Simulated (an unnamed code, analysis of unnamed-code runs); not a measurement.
# GaN (F-43m): Cl_N, q = 0

Wanted: the geometry of Cl_N at charge 0 in GaN (F-43m), and the states that it brings. We take a cell of 54 host atoms with 1 N taken out and 1 Cl put in.

Method: plane-wave PAW DFT, PBE; relaxation and single points of a defect supercell, in the unnamed code.

**1. Starting point**

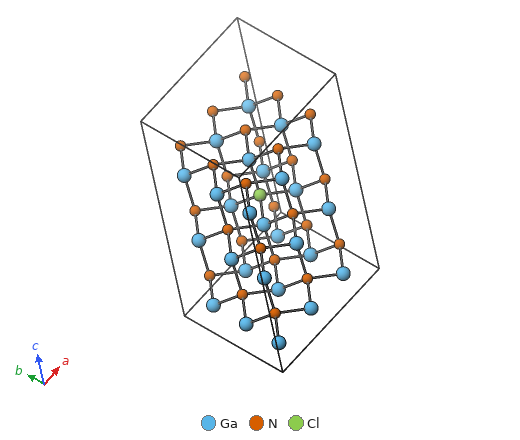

Start, viewed slightly off an axis; gallium blue, nitrogen orange, chlorine green.

The cell holds 54 atoms: 27 Ga, 26 N and 1 Cl. Its edges and angles: a = 9.650 Å, b = 9.650 Å, c = 9.650 Å, α = 60.0°, β = 60.0°, γ = 60.0°. It derives from GaN (space group F-43m). Nearest the centre at fractional (0.417, 0.417, 0.417): Cl28 at 0.00 Å, Ga33 at 1.97 Å, Ga45 at 1.97 Å, Ga29 at 1.97 Å, Ga27 at 1.97 Å, N46 at 3.22 Å, N34 at 3.22 Å, N40 at 3.22 Å.

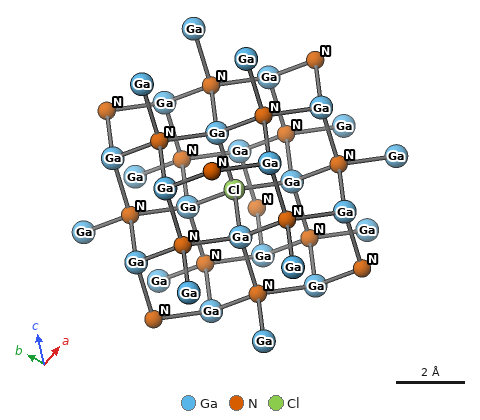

The atoms within 5 Å of the centre.

Structure file:

```xyz
54
Lattice="0.0000 6.8233 6.8233 6.8233 0.0000 6.8233 6.8233 6.8233 0.0000" Properties=species:S:1:pos:R:3 pbc="T T T"
Ga    0.0000    0.0000    0.0000
N     1.1372    1.1372    1.1372
Ga    2.2744    2.2744    0.0000
N     3.4116    3.4116    1.1372
Ga    4.5488    4.5488    0.0000
N     5.6861    5.6861    1.1372
Ga    2.2744    0.0000    2.2744
N     3.4116    1.1372    3.4116
Ga    4.5488    2.2744    2.2744
N     5.6861    3.4116    3.4116
Ga    6.8233    4.5488    2.2744
N     7.9605    5.6861    3.4116
Ga    4.5488    0.0000    4.5488
N     5.6861    1.1372    5.6861
Ga    6.8233    2.2744    4.5488
N     7.9605    3.4116    5.6861
Ga    9.0977    4.5488    4.5488
N    10.2349    5.6861    5.6861
Ga    0.0000    2.2744    2.2744
N     1.1372    3.4116    3.4116
Ga    2.2744    4.5488    2.2744
N     3.4116    5.6861    3.4116
Ga    4.5488    6.8233    2.2744
N     5.6861    7.9605    3.4116
Ga    2.2744    2.2744    4.5488
N     3.4116    3.4116    5.6861
Ga    4.5488    4.5488    4.5488
Cl    5.6861    5.6861    5.6861
Ga    6.8233    6.8233    4.5488
N     7.9605    7.9605    5.6861
Ga    4.5488    2.2744    6.8233
N     5.6861    3.4116    7.9605
Ga    6.8233    4.5488    6.8233
N     7.9605    5.6861    7.9605
Ga    9.0977    6.8233    6.8233
N    10.2349    7.9605    7.9605
Ga    0.0000    4.5488    4.5488
N     1.1372    5.6861    5.6861
Ga    2.2744    6.8233    4.5488
N     3.4116    7.9605    5.6861
Ga    4.5488    9.0977    4.5488
N     5.6861   10.2349    5.6861
Ga    2.2744    4.5488    6.8233
N     3.4116    5.6861    7.9605
Ga    4.5488    6.8233    6.8233
N     5.6861    7.9605    7.9605
Ga    6.8233    9.0977    6.8233
N     7.9605   10.2349    7.9605
Ga    4.5488    4.5488    9.0977
N     5.6861    5.6861   10.2349
Ga    6.8233    6.8233    9.0977
N     7.9605    7.9605   10.2349
Ga    9.0977    9.0977    9.0977
N    10.2349   10.2349   10.2349
```

The host's dielectric constants go in as inputs: 6.00 for the electrons alone, 10.56 with the ions, computed on the host (DFPT, PBEsol, on the r2SCAN cell), and a cell off the functional's own equilibrium shifts the ionic part.

The cell's shortest repeat is 9.6 Å.

**2. Relaxing the atoms, PBE**

Each atom starts 0.05 Å or so off its site in a random direction: a symmetric start keeps its symmetry, and would miss off-centre moves and Jahn–Teller distortions. Forces are taken at the zone centre alone.

q0.relax_smeared/input.yaml

```yaml
crystal:
  lattice:
    - [0.0, 6.82326035, 6.82326035]
    - [6.82326035, 0.0, 6.82326035]
    - [6.82326035, 6.82326035, 0.0]
  atoms:
    - { symbol: Ga, position: [0.0, 0.0, 0.0] }
    - { symbol: "N", position: [0.08333333, 0.08333333, 0.08333333] }
    - { symbol: Ga, position: [0.0, 0.0, 0.33333333] }
    - { symbol: "N", position: [0.08333333, 0.08333333, 0.41666667] }
    - { symbol: Ga, position: [0.0, 0.0, 0.66666667] }
    - { symbol: "N", position: [0.08333333, 0.08333333, 0.75] }
    - { symbol: Ga, position: [0.0, 0.33333333, 0.0] }
    - { symbol: "N", position: [0.08333333, 0.41666667, 0.08333333] }
    - { symbol: Ga, position: [0.0, 0.33333333, 0.33333333] }
    - { symbol: "N", position: [0.08333333, 0.41666667, 0.41666667] }
    - { symbol: Ga, position: [0.0, 0.33333333, 0.66666667] }
    - { symbol: "N", position: [0.08333333, 0.41666667, 0.75] }
    - { symbol: Ga, position: [0.0, 0.66666667, 0.0] }
    - { symbol: "N", position: [0.08333333, 0.75, 0.08333333] }
    - { symbol: Ga, position: [0.0, 0.66666667, 0.33333333] }
    - { symbol: "N", position: [0.08333333, 0.75, 0.41666667] }
    - { symbol: Ga, position: [0.0, 0.66666667, 0.66666667] }
    - { symbol: "N", position: [0.08333333, 0.75, 0.75] }
    - { symbol: Ga, position: [0.33333333, 0.0, 0.0] }
    - { symbol: "N", position: [0.41666667, 0.08333333, 0.08333333] }
    - { symbol: Ga, position: [0.33333333, 0.0, 0.33333333] }
    - { symbol: "N", position: [0.41666667, 0.08333333, 0.41666667] }
    - { symbol: Ga, position: [0.33333333, 0.0, 0.66666667] }
    - { symbol: "N", position: [0.41666667, 0.08333333, 0.75] }
    - { symbol: Ga, position: [0.33333333, 0.33333333, 0.0] }
    - { symbol: "N", position: [0.41666667, 0.41666667, 0.08333333] }
    - { symbol: Ga, position: [0.33333333, 0.33333333, 0.33333333] }
    - { symbol: Cl, position: [0.41666667, 0.41666667, 0.41666667] }
    - { symbol: Ga, position: [0.33333333, 0.33333333, 0.66666667] }
    - { symbol: "N", position: [0.41666667, 0.41666667, 0.75] }
    - { symbol: Ga, position: [0.33333333, 0.66666667, 0.0] }
    - { symbol: "N", position: [0.41666667, 0.75, 0.08333333] }
    - { symbol: Ga, position: [0.33333333, 0.66666667, 0.33333333] }
    - { symbol: "N", position: [0.41666667, 0.75, 0.41666667] }
    - { symbol: Ga, position: [0.33333333, 0.66666667, 0.66666667] }
    - { symbol: "N", position: [0.41666667, 0.75, 0.75] }
    - { symbol: Ga, position: [0.66666667, 0.0, 0.0] }
    - { symbol: "N", position: [0.75, 0.08333333, 0.08333333] }
    - { symbol: Ga, position: [0.66666667, 0.0, 0.33333333] }
    - { symbol: "N", position: [0.75, 0.08333333, 0.41666667] }
    - { symbol: Ga, position: [0.66666667, 0.0, 0.66666667] }
    - { symbol: "N", position: [0.75, 0.08333333, 0.75] }
    - { symbol: Ga, position: [0.66666667, 0.33333333, 0.0] }
    - { symbol: "N", position: [0.75, 0.41666667, 0.08333333] }
    - { symbol: Ga, position: [0.66666667, 0.33333333, 0.33333333] }
    - { symbol: "N", position: [0.75, 0.41666667, 0.41666667] }
    - { symbol: Ga, position: [0.66666667, 0.33333333, 0.66666667] }
    - { symbol: "N", position: [0.75, 0.41666667, 0.75] }
    - { symbol: Ga, position: [0.66666667, 0.66666667, 0.0] }
    - { symbol: "N", position: [0.75, 0.75, 0.08333333] }
    - { symbol: Ga, position: [0.66666667, 0.66666667, 0.33333333] }
    - { symbol: "N", position: [0.75, 0.75, 0.41666667] }
    - { symbol: Ga, position: [0.66666667, 0.66666667, 0.66666667] }
    - { symbol: "N", position: [0.75, 0.75, 0.75] }
  host:
    repeats: [3, 3, 3]
    atoms:
      - { symbol: Ga, position: [0.0, 0.0, 0.0] }
      - { symbol: "N", position: [0.25, 0.25, 0.25] }
basis:
  ecutwfc: 420
  xc_grid: 2
hamiltonian:
  xc: pbe
  pseudopotentials: { kind: paw, paw: { folder: soft_1 } }
kpoints:
  mp_grid: { grid: [1, 1, 1] }
scf:
  occupations: { method: fermi_dirac, width: 0.01 }
  max_iter: 80
output:
  forces: true
  charged_corrections:
    epsilon: 6.0
    static_epsilon: 10.56
    defect_position: [0.416667, 0.416667, 0.416667]
relax:
  f_tol: 0.01
  max_steps: 80
  random_displacement: { amplitude: 0.05, seed: 5432 }
checkpoint:
  write: "../q0.relax_smeared.run"
  compress: false
  write_wavefunctions: true
  write_every: 100000
```

Run with:

```bash
dft run input.yaml --threads 4 --pin off --max-ram 11304MiB --backend cpu --events-out ev --progress --plain --runs-dir out
```

Numbers of over 12 decimals in the logs are rounded to 6 here.

Output:

```text
[... repeated set-up lines and file paths are left out, and long positions are rounded to six places ...]
Engine: dft, aarch64-unknown-linux-gnu
Pseudopotentials: kind: paw
Pseudopotential: Ga, paw, valence charge 13, recommended cutoff 420 eV (normal), soft_1/Ga.paw
Pseudopotential: N, paw, valence charge 5, recommended cutoff 420 eV (normal), soft_1/N.paw
Pseudopotential: Cl, paw, valence charge 7, recommended cutoff 420 eV (normal), soft_1/Cl.paw
Functional definition: PBE
  parameter kappa = 0.804
  parameter beta = 0.066725
  exchange = pbe_x(kappa = kappa, mu = beta*pi^2/3)
  correlation = pbe_c(beta = beta)
Crystal: 54 atoms, lattice volume = 635.339 Å³
Basis set: ecut = 420 eV, 12387 PW (Γ), exchange–correlation on 144×144×144 points (8 copies of the dense FFT grid, shifted against one another)
Bands: 298, of which v1, the nominal top of the filled ones, is band 244 counted from 1 (243 counted from 0)
Symmetry: 1 space group operations
k-points: 1
Non-local potential: Ga, projectors of the file, l = 0: 2, l = 1: 2, l = 2: 3, l = 3: 1
Non-local potential: N, projectors of the file, l = 0: 2, l = 1: 2, l = 2: 1
Non-local potential: Cl, projectors of the file, l = 0: 2, l = 1: 2, l = 2: 1
PAW form: soft (Blöchl's): semilocal exchange-correlation on the pseudo side does not see the compensation charge
PAW one-centre angular grid: Ga, 590 points (default); XC on 64 Gauss nodes
PAW one-centre angular grid: N, 110 points (default); XC on 64 Gauss nodes
PAW one-centre angular grid: Cl, 110 points (default); XC on 64 Gauss nodes
Initial density: superposition of atomic densities (chi_scale 0.1, normalization cell, long waves kept (reshape's long-wave potential 0.07 eV rms))
Initial wavefunctions: pseudopotential atomic-orbital guess
Functional: x = pbe(κ = 0.804, μ = 0.219515), c = pbe(β = 0.066725)
SCF iter   1: F=—  HF=-113236.447108 eV  |F-HF|=—  |Δ(HF+E_count)|=         —  Δρ=1.16e-1  dr2=9.49e1  ethr=3.10e-3  ⟨swp⟩=6.0  Hψ=1001  notcnv=0  defer=2
preconditioner: auto → Resta (q_TF=auto, 2.611 Å⁻¹)  ε∞=4.8  [insulator: Δε(μ)=2.540 eV  Ē_g=16.606 eV  σ=0.010 eV  W_gap=1.00  n_scr=180 (ndim 8)  ℏωp=32.5 eV  f_vac=0.000  D(μ)=0.00/eV (n_scr^D=0)  ε∞_Penn≈4.8]
SCF iter   2: F=—  HF=-113212.772083 eV  |F-HF|=—  |Δ(HF+E_count)|=    2.37e1  Δρ=4.79e-2  dr2=1.11e1  ethr=3.10e-3  ⟨swp⟩=3.0  Hψ=597  notcnv=0  defer=49
SCF iter   3: F=—  HF=-113210.539776 eV  |F-HF|=—  |Δ(HF+E_count)|=    2.23e0  Δρ=2.00e-2  dr2=1.87e0  ethr=2.28e-3  ⟨swp⟩=3.0  Hψ=397  notcnv=0  defer=49
SCF iter   4: F=—  HF=-113210.256834 eV  |F-HF|=—  |Δ(HF+E_count)|=   2.83e-1  Δρ=3.12e-3  dr2=8.03e-2  ethr=3.84e-4  ⟨swp⟩=3.0  Hψ=435  notcnv=0  defer=49
SCF iter   5: F=—  HF=-113210.287038 eV  |F-HF|=—  |Δ(HF+E_count)|=   3.02e-2  Δρ=3.40e-3  dr2=3.37e-2  ethr=1.64e-5  ⟨swp⟩=3.0  Hψ=503  notcnv=0  defer=49
SCF iter   6: F=—  HF=-113210.274389 eV  |F-HF|=—  |Δ(HF+E_count)|=   1.26e-2  Δρ=1.26e-3  dr2=5.63e-3  ethr=6.92e-6  ⟨swp⟩=2.0  Hψ=497  notcnv=0  defer=49
SCF iter   7: F=—  HF=-113210.273612 eV  |F-HF|=—  |Δ(HF+E_count)|=   7.77e-4  Δρ=2.87e-4  dr2=3.20e-4  ethr=1.15e-6  ⟨swp⟩=2.0  Hψ=498  notcnv=0  defer=49
SCF iter   8: F=—  HF=-113210.274059 eV  |F-HF|=—  |Δ(HF+E_count)|=   4.46e-4  Δρ=6.08e-5  dr2=1.62e-5  ethr=6.56e-8  ⟨swp⟩=2.0  Hψ=542  notcnv=0  defer=49
SCF iter   9: F=—  HF=-113210.274059 eV  |F-HF|=—  |Δ(HF+E_count)|=   8.62e-7  Δρ=2.48e-5  dr2=2.39e-6  ethr=5.12e-10  ⟨swp⟩=5.0  Hψ=1197  notcnv=0
SCF iter  10: F=-113210.274058 eV  HF=-113210.274058 eV  |F-HF|=1.33e-7  |Δ(HF+E_count)|=   1.60e-6  Δρ=5.47e-6  dr2=1.61e-7  ethr=4.89e-10  ⟨swp⟩=4.0  Hψ=954  notcnv=0
SCF 1 converged in 10 iterations: F = -113210.274058 eV  dr2 = 1.61e-7
  greatest PAW one-centre occupation: 0.995 electrons in one spin orbital (limit 2), on the Ga atom at site 44 (counted from 0), in its partial waves of l = 2
relax step   1: F+E_penalty+E_count = -113210.27405794 eV  Δ(F+E_penalty+E_count) = +0.000e0 eV  max|allowed force component| = 7.554e0 eV/Å  Δτ_max = 0.0000 Å  (10 SCF iters, dr2 threshold 2.50e-6 eV, accepted)
[... the SCF cycles and remarks between the steps are left out from here to the last step ...]
relax step   2: F+E_penalty+E_count = -113216.53624686 eV  Δ(F+E_penalty+E_count) = -6.262e0 eV  max|allowed force component| = 3.252e0 eV/Å  Δτ_max = 0.1949 Å  (7 SCF iters, dr2 threshold 1.00e-4 eV, accepted)
relax step   3: F+E_penalty+E_count = -113218.88601882 eV  Δ(F+E_penalty+E_count) = -2.350e0 eV  max|allowed force component| = 8.472e-1 eV/Å  Δτ_max = 0.1694 Å  (7 SCF iters, dr2 threshold 1.00e-4 eV, accepted)
relax step   4: F+E_penalty+E_count = -113219.10676599 eV  Δ(F+E_penalty+E_count) = -2.207e-1 eV  max|allowed force component| = 1.640e-1 eV/Å  Δτ_max = 0.1147 Å  (6 SCF iters, dr2 threshold 4.87e-5 eV, accepted)
relax step   5: F+E_penalty+E_count = -113219.11812436 eV  Δ(F+E_penalty+E_count) = -1.136e-2 eV  max|allowed force component| = 5.413e-3 eV/Å  Δτ_max = 0.0214 Å  (6 SCF iters, dr2 threshold 1.68e-6 eV, accepted)
iter 1 solved again at ethr=1.37e-10 eV; its pass at ethr=3.10e-3 eV (dr2=6.67e-7 eV) is discarded
SCF iter   1: F=—  HF=-113219.118064 eV  |F-HF|=—  |Δ(HF+E_count)|=         —  Δρ=1.09e-5  dr2=6.72e-7  ethr=1.37e-10  ⟨swp⟩=1.0  Hψ=828  notcnv=0  defer=50
SCF iter   2: F=—  HF=-113219.118125 eV  |F-HF|=—  |Δ(HF+E_count)|=   6.07e-5  Δρ=4.31e-6  dr2=1.39e-7  ethr=1.37e-10  ⟨swp⟩=2.0  Hψ=491  notcnv=0  defer=50
SCF iter   3: F=-113219.118125 eV  HF=-113219.118125 eV  |F-HF|=2.13e-8  |Δ(HF+E_count)|=   3.53e-8  Δρ=2.73e-6  dr2=6.29e-8  ethr=2.05e-11  ⟨swp⟩=4.0  Hψ=849  notcnv=0
SCF 6 converged in 3 iterations: F = -113219.118125 eV  dr2 = 6.29e-8
relax step   6: F+E_penalty+E_count = -113219.11812489 eV  Δ(F+E_penalty+E_count) = -5.321e-7 eV  max|allowed force component| = 5.464e-3 eV/Å  Δτ_max = 0.0000 Å  (3 SCF iters, accepted)
NSCF: frozen V_eff on 1 k-points
the band table was solved once a step of the walk had ended and its energy, with any forces and stress, was formed, with the checks that follow a solve (1208 applications of the Hamiltonian). They found nothing against the state; [...]
SCF converged after 3 iterations
Free energy (F): -113219.118125 eV
Harris-Foulkes:  -113219.118125 eV  (|F-HF|=2.13e-8)
Internal energy: -113219.118125 eV  (E = F + TS)
E sigma→0 (E₀):  -113219.118125 eV
Fermi energy:    12.033780 eV
--- Per-component energies (eV) ---
  E_band       = -224.912244
  E_kinetic    = 6546.723867
  E_local      = -39059.629571  (includes V_loc(G=0)·N_el)
  E_nonlocal   = -1481.457940
  E_hartree    = 24550.258681
  E_xc         = -3353.486646
  E_vxc        = -3580.012691  (∫ρ·V_xc dr)
  E_paw        = -57892.133808  (= ΣΔE_a)
  E_vpaw       = -11751.073761  (= ΣTr[D̂ρ^β])
  E_aug_tail   = 0.019167  (compensation charges beyond the density's cutoff)
  E_ewald      = -42529.411875
  E_smearing   = -0.000000  (= −TS)
  E_closure    = 0.000000  (closes the sum)
  Σ components = -113219.118125   (vs F -113219.118125, Δ=0.00e0)
--- Forces (eV/Å), atoms counted from 1 ---
  atom   1  Ga    -0.00077515    -0.00064046    -0.00095328
  atom   2  N      0.00129588     0.00106241     0.00033429
  [... 9 atoms left out ...]
  atom  12  N     -0.00286431     0.00134890     0.00317303
  [... 3 atoms left out ...]
  atom  16  N     -0.00273163     0.00242283     0.00150471
  [... 7 atoms left out ...]
  atom  24  N      0.00236665    -0.00263660     0.00305744
  [... 2 atoms left out ...]
  atom  27  Ga    -0.00373381    -0.00349191    -0.00350076
  atom  28  Cl     0.00026243    -0.00002460     0.00192041
  atom  29  Ga     0.00315942     0.00337699    -0.00389055
  [... 3 atoms left out ...]
  atom  33  Ga     0.00242688    -0.00262199     0.00239006
  atom  34  N     -0.00179947    -0.00135688    -0.00231660
  [... 5 atoms left out ...]
  atom  40  N      0.00226501    -0.00272221     0.00109383
  [... 4 atoms left out ...]
  atom  45  Ga    -0.00270119     0.00275498     0.00229611
  [... 9 atoms left out ...]
  max |Σ_I F_I| component: 1.18e-5 eV/Å
--- Band table (eV) ---
  k-point 0: bands = ["-7.9205", "-6.2618", "-5.7965", "-5.7965", [... 290 left out ...] "18.1826", "18.2026", "19.3471", "19.3472"]
--- Relaxed structure (6 steps of the walk, 6 accepted, 0 SCFs on fresh bases) ---
  F+E_penalty+E_count = -113219.11812489 eV   max|allowed force component| = 5.464e-3 eV/Å
  atoms:
    - { symbol: Ga, position: [0.000162, -0.000348, -0.000548] }
    - { symbol: N, position: [0.083626, 0.083112, 0.082906] }
    [... 9 atoms left out ...]
    - { symbol: N, position: [0.080317, 0.417511, 0.751210] }
    [... 3 atoms left out ...]
    - { symbol: N, position: [0.080305, 0.751412, 0.417326] }
    [... 7 atoms left out ...]
    - { symbol: N, position: [0.418033, 0.079790, 0.751202] }
    [... 2 atoms left out ...]
    - { symbol: Ga, position: [0.316583, 0.316059, 0.315886] }
    - { symbol: Cl, position: [0.417053, 0.416533, 0.416385] }
    - { symbol: Ga, position: [0.316583, 0.316055, 0.717834] }
    [... 3 atoms left out ...]
    - { symbol: Ga, position: [0.316567, 0.718032, 0.315879] }
    - { symbol: N, position: [0.418023, 0.751371, 0.417334] }
    [... 5 atoms left out ...]
    - { symbol: N, position: [0.751903, 0.079822, 0.417311] }
    [... 4 atoms left out ...]
    - { symbol: Ga, position: [0.718544, 0.316080, 0.315863] }
    [... 9 atoms left out ...]
```

Elapsed: 32 s, on 4 threads of Arm Neoverse V1, shared host; peak memory 1 GiB.

The steps of the relaxation:

| step | energy less that of the first step (eV) | largest force component (eV/Å) |
| --- | --- | --- |
| 1 | 0.0000 | 7.5536 |
| 2 | -6.2622 | 3.2520 |
| 3 | -8.6120 | 0.8472 |
| 4 | -8.8327 | 0.1640 |
| 5 | -8.8441 | 0.0054 |
| 6 | -8.8441 | 0.0055 |

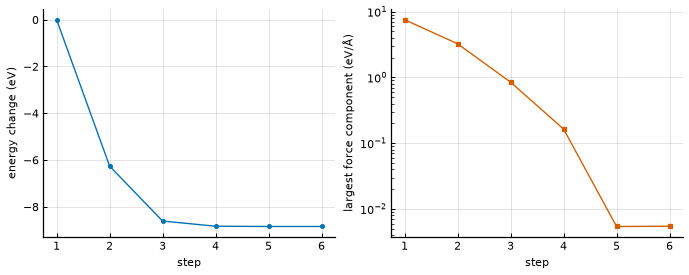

Energy and largest force along the relaxation.

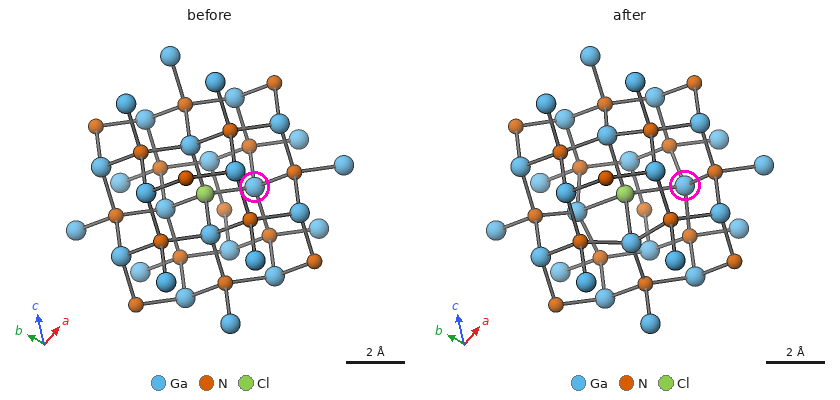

Before and after: the atoms that start within 5 Å of the centre. Ga45, which moves most, is ringed if it is among them.

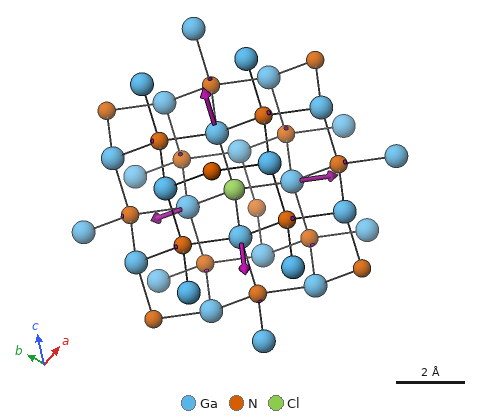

Displacements in the relaxation from the typed sites near the centre, exaggerated, the mean shift taken out; the longest in the cell stands for 0.41 Å.

The atoms that moved most (Å, from the sites as typed, ahead of the random displacement, the mean shift of all atoms taken out):

| atom | dx | dy | dz | length |
| --- | --- | --- | --- | --- |
| Ga45 | -0.234 | 0.234 | 0.234 | 0.406 |
| Ga33 | 0.234 | -0.234 | 0.234 | 0.406 |
| Ga29 | 0.234 | 0.234 | -0.234 | 0.405 |
| Ga27 | -0.234 | -0.234 | -0.234 | 0.405 |
| N22 | -0.017 | 0.013 | -0.017 | 0.027 |
| N24 | -0.013 | 0.017 | -0.017 | 0.027 |
| N16 | 0.017 | -0.017 | -0.013 | 0.027 |
| N44 | -0.017 | -0.013 | 0.017 | 0.027 |

The largest force component ends at 0.0055 eV/Å, within the tolerance of 0.01 eV/Å. The energy fell by 8.84 eV, counted from the randomly displaced start.

Neighbours of Cl28 at the end:

| atom | distance (Å) |
| --- | --- |
| Ga27 | 2.375 |
| Ga29 | 2.375 |
| Ga45 | 2.375 |
| Ga33 | 2.375 |
| N10 | 3.240 |
| N12 | 3.240 |
| N24 | 3.240 |
| N40 | 3.240 |
| N22 | 3.240 |
| N26 | 3.240 |
| N30 | 3.240 |
| N34 | 3.240 |
| N32 | 3.240 |
| N16 | 3.240 |
| N46 | 3.240 |
| N44 | 3.240 |

(Continued in part 2 of 2.)

[Logs are printed without paths, hosts, clocks, repeated set-up lines and the standing remarks that a program may print on its own settings, such as how far it seeks lower states.]

[Hosts, paths, dates, database ids (printed as entryN), source tags and the programs' standing remarks are cut or masked in the printed files.]

[A defect's name tells the site on which it was built; relaxed atoms can leave that site.]

[For some hosts the program warned that the k-mesh of the response run may be too coarse for force constants and the static dielectric constant; such warnings are not shown here.]
